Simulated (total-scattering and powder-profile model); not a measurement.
# Reading crystallite size from peak widths: CdP₂

CdP₂, tetragonal, space group P4₃2₁2 (No. 96), a = 5.283 Å and c = 19.808 Å. The lines were simulated for neutrons of 2.41 Å with everything equal but the crystallites: large ones, ones of 30 nm and 12 nm, and ones with a microstrain of 0.2 %. The left panel shows the shape that the simulation gives one line, without its neighbours; the right one shows the widths of all lines.

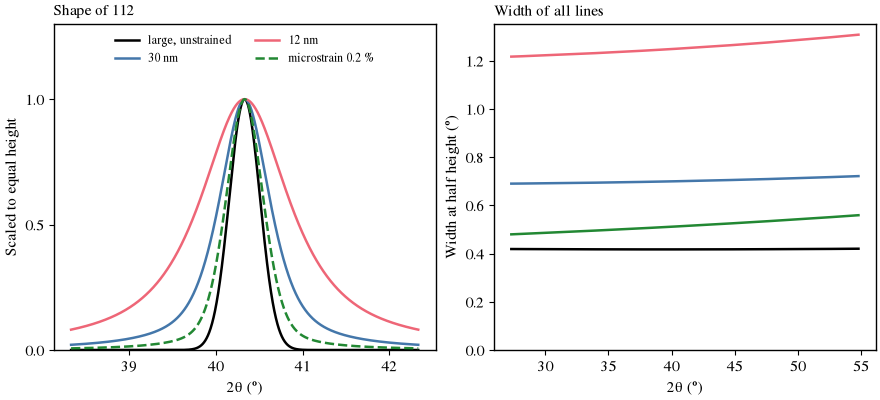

(112) at 40.3° is 0.417° wide for large, unstrained crystallites, which is the instrument's share, and 1.250° for crystallites of 12 nm. Scherrer's formula D = 0.9λ/(β cos θ), with the difference of 0.832° as β, gives 15.9 nm against the 12 nm put in; the two widths don't simply add, since the instrument's part is Gaussian and that of the size Lorentzian. Microstrain, a spread of the lattice constants, broadens lines by 4ε tan θ and so acts most at high angles (0.480° to 0.559° wide over this range at 0.2 %), while the size broadens them by 1/cos θ, nearly evenly at low angles. That difference tells the two apart.

Measured cost of a run of the study that this comes from (pymatgen, X-ray powder pattern, CdP2): 1.3 s on 1 thread of Arm Neoverse V2, shared host.
